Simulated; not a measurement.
Run report: CH$_{4}$FSi (charge −1), single-point calculation

CH$_{4}$FSi, charge −1, SMILES F[CH-][SiH3], computed with RHF-CCSD(T), frozen core/def2-TZVPPD.

The geometry is a minimum found at another level. The geometry comes from this level: PBE0-D4/def2-TZVPD.

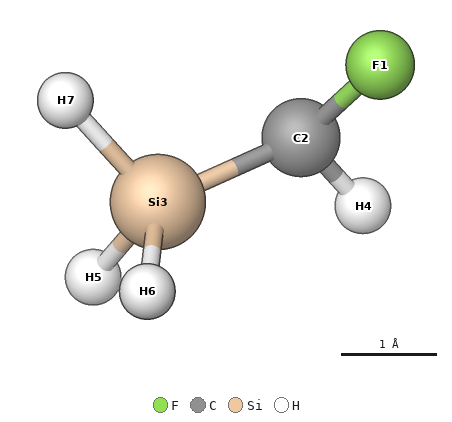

*The input geometry (ball-and-stick view, seen at a tilt; atoms are numbered from 1 in the order of the input).*

Bond lengths as drawn: C–F 1.44 Å, C–H 1.10 Å, C–Si 1.80 Å and H–Si 1.51 to 1.55 Å.

**Input file**
```yaml
crystal:
  periodic: [false, false, false]
  atoms:
    - {symbol: F, position_ang: [-0.437947, -1.905449, 0.919663]}
    - {symbol: C, position_ang: [-0.464307, -1.034804, -0.231251]}
    - {symbol: Si, position_ang: [0.352426, 0.559575, -0.023379]}
    - {symbol: H, position_ang: [-1.501039, -1.001935, -0.587136]}
    - {symbol: H, position_ang: [0.162182, 1.312730, -1.313721]}
    - {symbol: H, position_ang: [0.046142, 1.637965, 1.043469]}
    - {symbol: H, position_ang: [1.842553, 0.431919, 0.192345]}
basis:
  gaussian: {orbitals: "def2-TZVPPD.json"}
total_charge: -1
correlation: {method: ccsd_t}
```

Run on 2 threads of Arm Neoverse V1, 23 GiB of memory available, shared host.

Launch command:
```bash
dft run in.yaml --threads 2 --pin off --events-out ev --progress --plain --max-ram 4352MiB
```

**The program's output**
```
Functional definition: HF
  name "HF"
  cite "Fock, Z. Phys. 61, 126 (1930) doi:10.1007/BF01340294"
  parent pbe
  exchange = exact_x
  correlation = 0
1120 factors; integrals over basis functions are off by at most 1.4e-3 eV
mean field evaluation 1: about -11659.6635 eV, gradient 2.3e1 eV
mean field evaluation 2: about -11659.7951 eV, gradient 2.3e1 eV
mean field evaluation 4: about -11661.5182 eV, gradient 3.2e0 eV
mean field evaluation 8: about -11661.5739 eV, gradient 3.7e-1 eV
mean field evaluation 16: about -11661.5755 eV, gradient 1.8e-6 eV
mean field -11661.57550487 eV, -428.5549953043 hartree, gradient 1.8e-6 eV, S^2 0.000000; 0 other end points of the search recorded, 0 dependent functions left out
7 core orbitals not correlated: weight in the atoms' cores, before any rotation towards them, 1.000 or more for the frozen orbitals, at most 0.000 for the correlated occupied ones
reference -11661.57550487 eV, -428.5549953043 hartree; 10, 10 occupied and 176, 176 virtual orbitals, 1120 factors
second order -15.56471245 eV of doubles, -0.00000000 eV of singles
cycle   1  -15.88625738 eV  change   -3.2e-1 eV  update   9.8e-2
cycle   2  -16.29883816 eV  change   -4.1e-1 eV  update   3.2e-2
cycle   3  -16.41238627 eV  change   -1.1e-1 eV  update   1.8e-2
cycle   4  -16.40349516 eV  change    8.9e-3 eV  update   5.0e-3
cycle   5  -16.40000123 eV  change    3.5e-3 eV  update   3.0e-3
cycle   6  -16.40114228 eV  change   -1.1e-3 eV  update   1.2e-3
cycle   7  -16.40111617 eV  change    2.6e-5 eV  update   6.5e-4
cycle   8  -16.40085943 eV  change    2.6e-4 eV  update   2.9e-4
cycle   9  -16.40092565 eV  change   -6.6e-5 eV  update   1.4e-4
cycle  10  -16.40104626 eV  change   -1.2e-4 eV  update   6.6e-5
cycle  11  -16.40096838 eV  change    7.8e-5 eV  update   3.5e-5
cycle  12  -16.40097826 eV  change   -9.9e-6 eV  update   1.9e-5
```

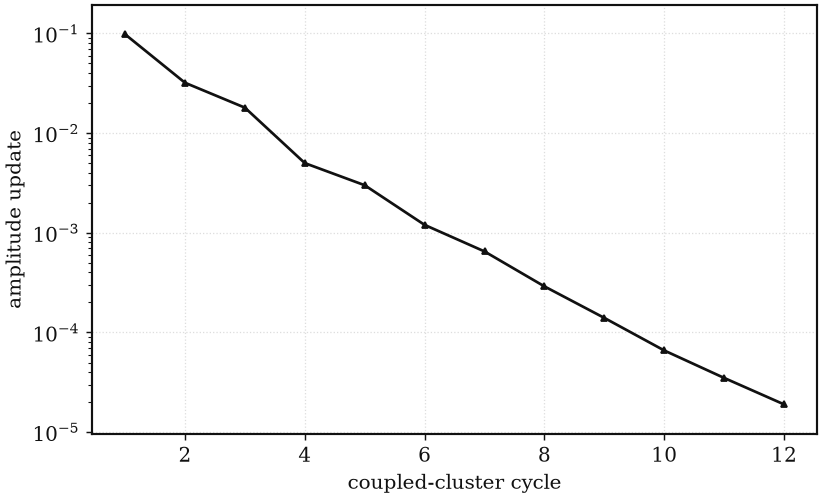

*Convergence of the coupled-cluster equations: amplitude update against the coupled-cluster cycle.*

The residual falls at every step.

```
perturbative correction -0.61496478 eV, -0.0225995388 hartree
Total energy: -11678.59144791 eV, -429.1803196772 hartree
```

**Key numbers**

| quantity | value |
| --- | --- |
| outcome | converged |
| total energy | −11678.5914 eV |
| mean-field energy | −11661.5755 eV |
| CCSD correlation | −16.4010 eV |
| (T) correction | −0.6150 eV |
| T1 diagnostic | 0.015 |
| SCF solution under orbital rotations | stable |
| wall time | 50 s (CPU time 98 s) |
| peak memory | 2.1 GiB |
